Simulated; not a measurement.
# C3H4AlN: single points with varied inputs

How do the results and run time of C3H4AlN respond when the settings are drawn wide?

Method: the settings change from run to run; program: unnamed code, Gaussian basis.

## Step 1: The relaxed structure

An earlier PBE0-D4 in a triple-zeta def2 set relaxation fixed the geometry.

SMILES `C=C=C=[N][AlH2]`, 9 atoms, charge 0, spin multiplicity 1.

Atoms are counted from 1 here; the program's logs count them from 0.

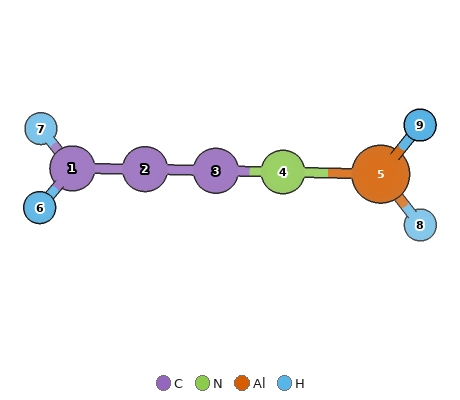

The geometry (carbon purple, nitrogen green, aluminium orange, hydrogen blue); atoms are numbered from 1 in the order of the file.

## Step 2: B3LYP5/x2c-TZVPPall

Options: atoms shaken by 0.03 Å, a point charge of 1.00 e beside it, high accuracy.

The input, in.yaml:

```yaml
crystal:
  periodic: [false, false, false]
  atoms:
    - {symbol: C, position_ang: [1.026834, 2.116416, -1.398367]}
    - {symbol: C, position_ang: [0.540244, 1.059029, -0.719624]}
    - {symbol: C, position_ang: [0.070786, 0.080815, -0.073918]}
    - {symbol: N, position_ang: [-0.372806, -0.848937, 0.494318]}
    - {symbol: Al, position_ang: [-1.019964, -2.172587, 1.460374]}
    - {symbol: H, position_ang: [0.348671, 2.885936, -1.788666]}
    - {symbol: H, position_ang: [2.057281, 2.199511, -1.663879]}
    - {symbol: H, position_ang: [-1.520384, -3.414787, 0.601956]}
    - {symbol: H, position_ang: [-1.041195, -2.092472, 3.041406]}
basis:
  gaussian: {orbitals: x2c-TZVPPall, point_charges: [{charge: 1.00, position_ang: [6.758, -0.503, -0.305]}]}
hamiltonian: {xc: {name: B3LYP5}}
accuracy: high
```

Run with:

```
dft run in.yaml --threads 2 --pin off --events-out ev --progress --plain --max-ram 4352MiB
```

Log:

```text
Functional definition: B3LYP5
  name "B3LYP5"
  cite "Stephens, Devlin, Chabalowski & Frisch, J. Phys. Chem. 98, 11623 (1994) doi:10.1021/j100096a001"
  cite "Becke, Phys. Rev. A 38, 3098 (1988) doi:10.1103/PhysRevA.38.3098"
  cite "Lee, Yang & Parr, Phys. Rev. B 37, 785 (1988) doi:10.1103/PhysRevB.37.785"
  cite "Vosko, Wilk & Nusair, Can. J. Phys. 58, 1200 (1980) doi:10.1139/p80-159"
  parameter a0 = 0.2
  parameter ax = 0.72
  parameter ac = 0.81
  exchange = (1 - a0 - ax)*slater_x + ax*b88_x + a0*exact_x
  correlation = (1 - ac)*vwn5_c + ac*lyp_c
3638 factors; integrals over basis functions are off by at most 4.6e-8 eV
mean field evaluation 1: about -11264.1580 eV, gradient 6.4e1 eV
mean field evaluation 2: about -11243.8674 eV, gradient 9.9e1 eV
mean field evaluation 4: about -11272.7833 eV, gradient 1.5e1 eV
mean field evaluation 8: about -11273.3780 eV, gradient 3.8e-1 eV
mean field evaluation 16: about -11273.5327 eV, gradient 8.1e-4 eV
mean field -11273.53272798 eV, -414.2946862782 hartree, gradient 3.3e-8 eV, S^2 0.000000; 0 other end points of the search recorded, 0 dependent functions left out
reference -11273.53277433 eV, -414.2946879816 hartree; 21, 21 occupied and 201, 201 virtual orbitals, 3638 factors
Total energy: -11273.53277433 eV, -414.2946879816 hartree
Relativity: scalar
```

It took 17 s on 2 threads of Arm Neoverse V1, shared host; peak memory 1.2 GiB.

## Step 3: LC-wPBE/x2c-TZVPPall

Set apart from the defaults: atoms shaken by 0.08 Å.

The input, in.yaml:

```yaml
crystal:
  periodic: [false, false, false]
  atoms:
    - {symbol: C, position_ang: [1.039636, 2.206507, -1.385976]}
    - {symbol: C, position_ang: [0.390012, 1.158754, -0.706799]}
    - {symbol: C, position_ang: [0.068217, 0.057750, -0.121423]}
    - {symbol: N, position_ang: [-0.369438, -0.929949, 0.625022]}
    - {symbol: Al, position_ang: [-0.858394, -2.324909, 1.546864]}
    - {symbol: H, position_ang: [0.394139, 2.940844, -1.809560]}
    - {symbol: H, position_ang: [1.994342, 2.147867, -1.688836]}
    - {symbol: H, position_ang: [-1.464639, -3.352007, 0.771969]}
    - {symbol: H, position_ang: [-1.080823, -1.966623, 2.964107]}
basis:
  gaussian: {orbitals: x2c-TZVPPall}
hamiltonian: {xc: {name: LC-wPBE}}
```

The command is unchanged.

Log, shortened:

```text
Functional definition: LC-wPBE
  name "LC-wPBE"
  cite "Vydrov & Scuseria, J. Chem. Phys. 125, 234109 (2006) doi:10.1063/1.2409292"
  cite "Heyd & Scuseria, J. Chem. Phys. 120, 7274 (2004) doi:10.1063/1.1668634"
  cite "Ernzerhof & Perdew, J. Chem. Phys. 109, 3313 (1998) doi:10.1063/1.476928"
  cite "Perdew, Burke & Ernzerhof, Phys. Rev. Lett. 77, 3865 (1996) doi:10.1103/PhysRevLett.77.3865"
  parent pbe
[...]
1198 factors; their error is unknown
382 factors; integrals over basis functions are off by at most 2.4e-5 eV
[...]
mean field -11269.46118756 eV, -414.1450599277 hartree, gradient 4.1e-5 eV, S^2 0.000000; 0 other end points of the search recorded, 0 dependent functions left out
reference -11269.46118757 eV, -414.1450599280 hartree; 21, 21 occupied and 201, 201 virtual orbitals, 1198 factors
Total energy: -11269.46118757 eV, -414.1450599280 hartree
Relativity: scalar
```

Wall time 3.5 s (2 threads of Arm Neoverse V1, shared host).

## Step 4: PBE0-DH/ANO-RCC-VTZP

Options: charge +1, multiplicity 2, high accuracy, the search for lower states set to light.

The input, in.yaml:

```yaml
crystal:
  periodic: [false, false, false]
  atoms:
    - {symbol: C, position_ang: [0.998142, 2.112967, -1.426004]}
    - {symbol: C, position_ang: [0.538802, 1.093334, -0.744366]}
    - {symbol: C, position_ang: [0.070742, 0.106997, -0.080373]}
    - {symbol: N, position_ang: [-0.365958, -0.827355, 0.547742]}
    - {symbol: Al, position_ang: [-1.011382, -2.186514, 1.465849]}
    - {symbol: H, position_ang: [0.346670, 2.910295, -1.783666]}
    - {symbol: H, position_ang: [2.055175, 2.216062, -1.670698]}
    - {symbol: H, position_ang: [-1.485336, -3.443499, 0.640560]}
    - {symbol: H, position_ang: [-1.058455, -2.028683, 3.033856]}
basis:
  gaussian: {orbitals: ANO-RCC-VTZP}
total_charge: 1
magnetization: {spin_polarized: true, initial_magnetization: 1}
hamiltonian: {xc: {name: PBE0-DH}}
accuracy: high
scf: {lower_state_search: light}
```

The command is unchanged.

Log, shortened:

```text
Functional definition: PBE0-DH
  name "PBE0-DH"
  cite "Brémond & Adamo, J. Chem. Phys. 135, 024106 (2011) doi:10.1063/1.3604569"
  cite "Perdew, Burke & Ernzerhof, Phys. Rev. Lett. 77, 3865 (1996) doi:10.1103/PhysRevLett.77.3865"
[...]
3799 factors; integrals over basis functions are off by at most 3.4e-9 eV
[...]
mean field -11256.65546044 eV, -413.6744581359 hartree, gradient 7.2e-8 eV, S^2 0.833830; 4 other end points of the search recorded, 0 dependent functions left out
9 core orbitals not correlated: weight in the atoms' cores, before any rotation towards them, 1.000 or more for the frozen orbitals, at most 0.000 for the correlated occupied ones
reference -11256.65546383 eV, -413.6744582605 hartree; 12, 11 occupied and 189, 190 virtual orbitals, 3799 factors
second order -23.53881838 eV of doubles, -0.00000000 eV of singles
Total energy: -11259.59781612 eV, -413.7825877130 hartree
Relativity: scalar
```

Run time: 2.4 min. Hardware: 2 threads of Arm Neoverse V1, shared host; peak memory 1.7 GiB.

⟨S²⟩ 0.834.

## Step 5: r2SCAN0/def2-TZVP

Options: atoms shaken by 0.03 Å, D3(BJ) with three-body dispersion, high accuracy.

The input, in.yaml:

```yaml
crystal:
  periodic: [false, false, false]
  atoms:
    - {symbol: C, position_ang: [0.983063, 2.096938, -1.388367]}
    - {symbol: C, position_ang: [0.557993, 1.057825, -0.798040]}
    - {symbol: C, position_ang: [0.086896, 0.172459, -0.111996]}
    - {symbol: N, position_ang: [-0.330682, -0.825374, 0.541145]}
    - {symbol: Al, position_ang: [-1.020214, -2.232272, 1.471523]}
    - {symbol: H, position_ang: [0.358546, 2.937443, -1.792062]}
    - {symbol: H, position_ang: [2.032343, 2.173515, -1.680312]}
    - {symbol: H, position_ang: [-1.475717, -3.436495, 0.646428]}
    - {symbol: H, position_ang: [-1.015901, -2.044797, 3.080676]}
basis:
  gaussian: {orbitals: def2-TZVP}
hamiltonian: {xc: {name: r2SCAN0}, dispersion: d3bjatm}
accuracy: high
```

The command is unchanged.

Log, shortened:

```text
Functional definition: r2SCAN0
  name "r2SCAN0"
  cite "Bursch, Neugebauer, Ehlert & Grimme, J. Chem. Phys. 156, 134105 (2022) doi:10.1063/5.0086040"
  cite "Furness, Kaplan, Ning, Perdew & Sun, J. Phys. Chem. Lett. 11, 8208 (2020) doi:10.1021/acs.jpclett.0c02405"
  cite "Furness, Kaplan, Ning, Perdew & Sun, J. Phys. Chem. Lett. 11, 9248 (2020) doi:10.1021/acs.jpclett.0c03077"
  parent r2scan
[...]
3124 factors; integrals over basis functions are off by at most 1.6e-8 eV
[...]
mean field -11258.06596459 eV, -413.7262932076 hartree, gradient 4.0e-8 eV, S^2 0.000000; 0 other end points of the search recorded, 0 dependent functions left out
reference -11258.06596543 eV, -413.7262932382 hartree; 21, 21 occupied and 164, 164 virtual orbitals, 3124 factors
Total energy: -11258.11954032 eV, -413.7282620793 hartree
```

Wall time 19 s (2 threads of Arm Neoverse V1, shared host); peak memory 0.91 GiB.

## Step 6: B2PLYP/pcseg-2

This run has coordinates scaled by 0.92.

The input, in.yaml:

```yaml
crystal:
  periodic: [false, false, false]
  atoms:
    - {symbol: C, position_ang: [0.918291, 1.943930, -1.311923]}
    - {symbol: C, position_ang: [0.495698, 1.005867, -0.684817]}
    - {symbol: C, position_ang: [0.065083, 0.098438, -0.073943]}
    - {symbol: N, position_ang: [-0.336681, -0.761167, 0.503922]}
    - {symbol: Al, position_ang: [-0.930472, -2.011593, 1.348581]}
    - {symbol: H, position_ang: [0.318936, 2.677471, -1.640972]}
    - {symbol: H, position_ang: [1.890761, 2.038777, -1.537043]}
    - {symbol: H, position_ang: [-1.366509, -3.168020, 0.589315]}
    - {symbol: H, position_ang: [-0.973778, -1.866388, 2.791148]}
basis:
  gaussian: {orbitals: pcseg-2}
hamiltonian: {xc: {name: B2PLYP}}
```

Same command.

Log, shortened:

```text
Functional definition: B2PLYP
  name "B2PLYP"
  cite "Grimme, J. Chem. Phys. 124, 034108 (2006) doi:10.1063/1.2148954"
  cite "Becke, Phys. Rev. A 38, 3098 (1988) doi:10.1103/PhysRevA.38.3098"
  cite "Lee, Yang & Parr, Phys. Rev. B 37, 785 (1988) doi:10.1103/PhysRevB.37.785"
[...]
1257 factors; integrals over basis functions are off by at most 1.2e-3 eV
[...]
mean field -11247.01334710 eV, -413.3201170063 hartree, gradient 3.8e-6 eV, S^2 0.000000; 0 other end points of the search recorded, 0 dependent functions left out
9 core orbitals not correlated: weight in the atoms' cores, before any rotation towards them, 1.000 or more for the frozen orbitals, at most 0.000 for the correlated occupied ones
reference -11247.01354869 eV, -413.3201244148 hartree; 12, 12 occupied and 189, 189 virtual orbitals, 1257 factors
second order -23.27830384 eV of doubles, -0.00000000 eV of singles
Total energy: -11253.29869073 eV, -413.5510991244 hartree
```

Wall time 6.5 s (2 threads of Arm Neoverse V1, shared host).

## Step 7: RPBE/6-31G

This run has charge +1, multiplicity 2, atoms shaken by 0.03 Å, a grid of angular degree 47.

The input, in.yaml:

```yaml
crystal:
  periodic: [false, false, false]
  atoms:
    - {symbol: C, position_ang: [1.024902, 2.088788, -1.440434]}
    - {symbol: C, position_ang: [0.527287, 1.112079, -0.762433]}
    - {symbol: C, position_ang: [0.060836, 0.110753, -0.079740]}
    - {symbol: N, position_ang: [-0.377027, -0.805522, 0.556294]}
    - {symbol: Al, position_ang: [-1.058840, -2.169678, 1.488348]}
    - {symbol: H, position_ang: [0.339041, 2.949084, -1.778231]}
    - {symbol: H, position_ang: [2.105982, 2.196831, -1.684040]}
    - {symbol: H, position_ang: [-1.477037, -3.450251, 0.598898]}
    - {symbol: H, position_ang: [-1.047428, -1.986704, 3.052393]}
basis:
  gaussian: {orbitals: 6-31G, final_grid: {core_spheres: 20, valence_spheres: 16, degree: 47}}
total_charge: 1
magnetization: {spin_polarized: true, initial_magnetization: 1}
hamiltonian: {xc: {name: RPBE}}
output: {forces: true}
```

The command is unchanged.

Log, shortened:

```text
Functional definition: RPBE
  name "RPBE"
  cite "Hammer, Hansen & Nørskov, Phys. Rev. B 59, 7413 (1999) doi:10.1103/PhysRevB.59.7413"
  cite "Perdew, Burke & Ernzerhof, Phys. Rev. Lett. 77, 3865 (1996) doi:10.1103/PhysRevLett.77.3865"
[...]
779 factors; integrals over basis functions are off by at most 2.4e-4 eV
[...]
mean field -11251.22598470 eV, -413.4749285830 hartree, gradient 2.7e-5 eV, S^2 0.758929; 1 other end points of the search recorded, 0 dependent functions left out
[...]
reference -11251.22602970 eV, -413.4749302365 hartree; 21, 20 occupied and 36, 37 virtual orbitals, 779 factors
Total energy: -11251.22602970 eV, -413.4749302365 hartree
Atom 0 at     1.024902     2.088788    -1.440434 Å, force     0.147366     2.657236    -1.308676 eV/Å
Atom 1 at     0.527287     1.112079    -0.762433 Å, force     0.108176    -0.155039    -0.003110 eV/Å
Atom 2 at     0.060836     0.110753    -0.079740 Å, force    -0.341165    -0.697479     0.494304 eV/Å
Atom 3 at    -0.377027    -0.805522     0.556294 Å, force     0.535847     1.200354    -0.815364 eV/Å
Atom 4 at    -1.058840    -2.169678     1.488348 Å, force    -1.020778    -2.557685     1.139463 eV/Å
Atom 5 at     0.339041     2.949084    -1.778231 Å, force     0.916713    -0.919985     0.241910 eV/Å
Atom 6 at     2.105982     2.196831    -1.684040 Å, force    -0.412123    -0.049279     0.011062 eV/Å
Atom 7 at    -1.477037    -3.450251     0.598898 Å, force     0.048188     0.285241    -0.038936 eV/Å
Atom 8 at    -1.047428    -1.986704     3.052393 Å, force     0.017777     0.236634     0.279348 eV/Å
Dipole moment:     0.214311     0.539846    -0.341250 e Å
```

Run time: 3.3 s. Hardware: 2 threads of Arm Neoverse V1, shared host.

Largest force 2.980 eV/Å, ⟨S²⟩ 0.759.

## Step 8: PBEsol/6-31++G**

This run has atoms shaken by 0.08 Å, D3(BJ) dispersion.

The input, in.yaml:

```yaml
crystal:
  periodic: [false, false, false]
  atoms:
    - {symbol: C, position_ang: [0.954815, 2.188989, -1.435157]}
    - {symbol: C, position_ang: [0.712580, 1.017735, -0.589501]}
    - {symbol: C, position_ang: [-0.034439, 0.107446, -0.023644]}
    - {symbol: N, position_ang: [-0.352367, -0.855464, 0.467251]}
    - {symbol: Al, position_ang: [-1.053087, -2.094312, 1.361197]}
    - {symbol: H, position_ang: [0.313052, 2.792648, -1.813621]}
    - {symbol: H, position_ang: [1.964794, 2.064764, -1.600437]}
    - {symbol: H, position_ang: [-1.438125, -3.542107, 0.683098]}
    - {symbol: H, position_ang: [-0.968043, -2.037415, 3.100298]}
basis:
  gaussian: {orbitals: "6-31++G**"}
hamiltonian: {xc: {name: PBEsol}, dispersion: d3bj}
output: {forces: true}
```

The command is unchanged.

Log, shortened:

```text
Functional definition: PBEsol
  name "PBEsol"
  cite "Perdew et al., Phys. Rev. Lett. 100, 136406 (2008) doi:10.1103/PhysRevLett.100.136406"
  cite "Perdew, Burke & Ernzerhof, Phys. Rev. Lett. 77, 3865 (1996) doi:10.1103/PhysRevLett.77.3865"
  parent pbesol
[...]
1239 factors; their error is unknown
[...]
mean field -11216.44953804 eV, -412.1969177404 hartree, gradient 3.8e-5 eV, S^2 0.000000; 0 other end points of the search recorded, 0 dependent functions left out
[...]
reference -11216.44963013 eV, -412.1969211248 hartree; 21, 21 occupied and 102, 102 virtual orbitals, 1239 factors
Total energy: -11216.51747302 eV, -412.1994143048 hartree
Atom 0 at     0.954815     2.188989    -1.435157 Å, force     2.021326    -9.486928     6.503717 eV/Å
Atom 1 at     0.712580     1.017735    -0.589501 Å, force     0.150320     4.679959    -3.189845 eV/Å
Atom 2 at    -0.034439     0.107446    -0.023644 Å, force     3.815446     9.333354    -4.961275 eV/Å
Atom 3 at    -0.352367    -0.855464     0.467251 Å, force    -2.919696    -7.568587     3.830289 eV/Å
Atom 4 at    -1.053087    -2.094312     1.361197 Å, force    -1.046008    -3.288827     2.982021 eV/Å
Atom 5 at     0.313052     2.792648    -1.813621 Å, force    -4.588928     4.431164    -2.634456 eV/Å
Atom 6 at     1.964794     2.064764    -1.600437 Å, force     2.676169     1.095907    -1.185215 eV/Å
Atom 7 at    -1.438125    -3.542107     0.683098 Å, force     0.033914     0.619039     0.028777 eV/Å
Atom 8 at    -0.968043    -2.037415     3.100298 Å, force    -0.142541     0.184918    -1.374013 eV/Å
Dipole moment:    -0.124872     0.262279    -0.230215 e Å
```

Run time: 2.1 s. Hardware: 2 threads of Arm Neoverse V1, shared host.

Largest force 11.678 eV/Å, dipole 1.78 D.

## Step 9: wPBEh/def2-TZVPP

Options: charge +1, multiplicity 2, a grid of angular degree 11, relativity set to none.

The input, in.yaml:

```yaml
crystal:
  periodic: [false, false, false]
  atoms:
    - {symbol: C, position_ang: [0.998142, 2.112967, -1.426004]}
    - {symbol: C, position_ang: [0.538802, 1.093334, -0.744366]}
    - {symbol: C, position_ang: [0.070742, 0.106997, -0.080373]}
    - {symbol: N, position_ang: [-0.365958, -0.827355, 0.547742]}
    - {symbol: Al, position_ang: [-1.011382, -2.186514, 1.465849]}
    - {symbol: H, position_ang: [0.346670, 2.910295, -1.783666]}
    - {symbol: H, position_ang: [2.055175, 2.216062, -1.670698]}
    - {symbol: H, position_ang: [-1.485336, -3.443499, 0.640560]}
    - {symbol: H, position_ang: [-1.058455, -2.028683, 3.033856]}
basis:
  gaussian: {orbitals: def2-TZVPP, final_grid: {core_spheres: 5, valence_spheres: 4, degree: 11}}
total_charge: 1
magnetization: {spin_polarized: true, initial_magnetization: 1}
hamiltonian: {xc: {name: wPBEh}, pseudopotentials: {relativity: none}}
```

The command is unchanged.

Log, shortened:

```text
Functional definition: wPBEh
  name "wPBEh"
  cite "Heyd, Scuseria & Ernzerhof, J. Chem. Phys. 118, 8207 (2003) doi:10.1063/1.1564060"
  cite "Krukau, Vydrov, Izmaylov & Scuseria, J. Chem. Phys. 125, 224106 (2006) doi:10.1063/1.2404663"
  cite "Heyd & Scuseria, J. Chem. Phys. 120, 7274 (2004) doi:10.1063/1.1668634"
  cite "Ernzerhof & Perdew, J. Chem. Phys. 109, 3313 (1998) doi:10.1063/1.476928"
  cite "Perdew, Burke & Ernzerhof, Phys. Rev. Lett. 77, 3865 (1996) doi:10.1103/PhysRevLett.77.3865"
  parent pbe
[...]
1231 factors; their error is unknown
109 factors; integrals over basis functions are off by at most 1.8e-6 eV
[...]
mean field -11247.09797086 eV, -413.3232268725 hartree, gradient 6.3e-5 eV, S^2 0.775621; 0 other end points of the search recorded, 0 dependent functions left out
reference -11247.09803602 eV, -413.3232292668 hartree; 21, 20 occupied and 201, 202 virtual orbitals, 1231 factors
Total energy: -11247.09803602 eV, -413.3232292668 hartree
```

It took 6 s on 2 threads of Arm Neoverse V1, shared host; peak memory 0.63 GiB.

⟨S²⟩ 0.776.

## Step 10: SVWN5/def2-SVPD

This run has unrestricted orbitals, relativity set to none, the search for lower states set to off.

in.yaml, as its differences from that of step 9:

```diff
@@ -13,5 +13,5 @@
 basis:
-  gaussian: {orbitals: def2-TZVPP, final_grid: {core_spheres: 5, valence_spheres: 4, degree: 11}}
-total_charge: 1
-magnetization: {spin_polarized: true, initial_magnetization: 1}
-hamiltonian: {xc: {name: wPBEh}, pseudopotentials: {relativity: none}}
+  gaussian: {orbitals: def2-SVPD}
+magnetization: {spin_polarized: true, initial_magnetization: 0}
+hamiltonian: {xc: {name: SVWN5}, pseudopotentials: {relativity: none}}
+scf: {lower_state_search: off}
```

Same command.

Log, shortened:

```text
Functional definition: SVWN5
  name "SVWN5"
  cite "Dirac, Proc. Camb. Phil. Soc. 26, 376 (1930) doi:10.1017/S0305004100016108"
  cite "Slater, Phys. Rev. 81, 385 (1951) doi:10.1103/PhysRev.81.385"
  cite "Vosko, Wilk & Nusair, Can. J. Phys. 58, 1200 (1980) doi:10.1139/p80-159"
[...]
1167 factors; their error is unknown
[...]
mean field -11185.75080291 eV, -411.0687600327 hartree, gradient 1.7e-6 eV, S^2 0.000000; 0 other end points of the search recorded, 0 dependent functions left out
reference -11185.75085376 eV, -411.0687619013 hartree; 21, 21 occupied and 115, 115 virtual orbitals, 1167 factors
Total energy: -11185.75085376 eV, -411.0687619013 hartree
Checks for a lower state left out: stability, starts, cluster_reference, orbital_swaps, neighbouring_geometries, increment
```

Wall time 1.2 s (2 threads of Arm Neoverse V1, shared host).

⟨S²⟩ 0.000.

## Step 11: All runs side by side

| level | charge | multiplicity | geometry | functions | energy (eV) | time |
| --- | --- | --- | --- | --- | --- | --- |
| B3LYP5/x2c-TZVPPall | 0 | 1 | shaken, point charge | 222 | -11273.533 | 17 s |
| LC-wPBE/x2c-TZVPPall | 0 | 1 | shaken | 222 | -11269.461 | 3.5 s |
| PBE0-DH/ANO-RCC-VTZP | 1 | 2 | relaxed | 210 | -11259.598 | 2.4 min |
| r2SCAN0/def2-TZVP | 0 | 1 | shaken | 185 | -11258.120 | 19 s |
| B2PLYP/pcseg-2 | 0 | 1 | scaled | 210 | -11253.299 | 6.5 s |
| RPBE/6-31G | 1 | 2 | shaken | 57 | -11251.226 | 3.3 s |
| PBEsol/6-31++G** | 0 | 1 | shaken | 123 | -11216.517 | 2.1 s |
| wPBEh/def2-TZVPP | 1 | 2 | relaxed | 222 | -11247.098 | 6 s |
| SVWN5/def2-SVPD | 0 | 1 | relaxed | 136 | -11185.751 | 1.2 s |

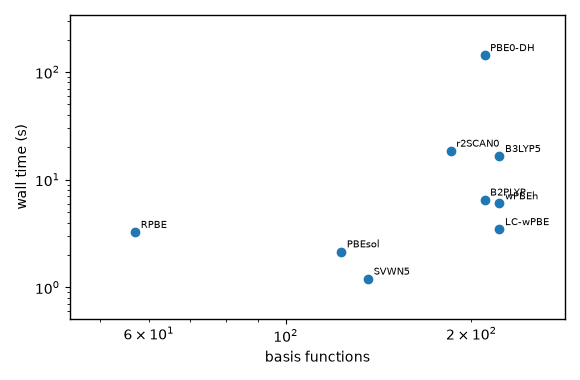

Wall time against the number of basis functions (shared host).

## Step 12: Results

```
quantity                          value
    runs                              9
quickest         SVWN5/def2-SVPD, 1.2 s
 slowest  PBE0-DH/ANO-RCC-VTZP, 2.4 min
```

The runs differ in state or geometry as well as level, so their energies can't be set against each other. Run time spans a factor of 119, from SVWN5/def2-SVPD to PBE0-DH/ANO-RCC-VTZP. The jobs differ in tasks and options as well as level.
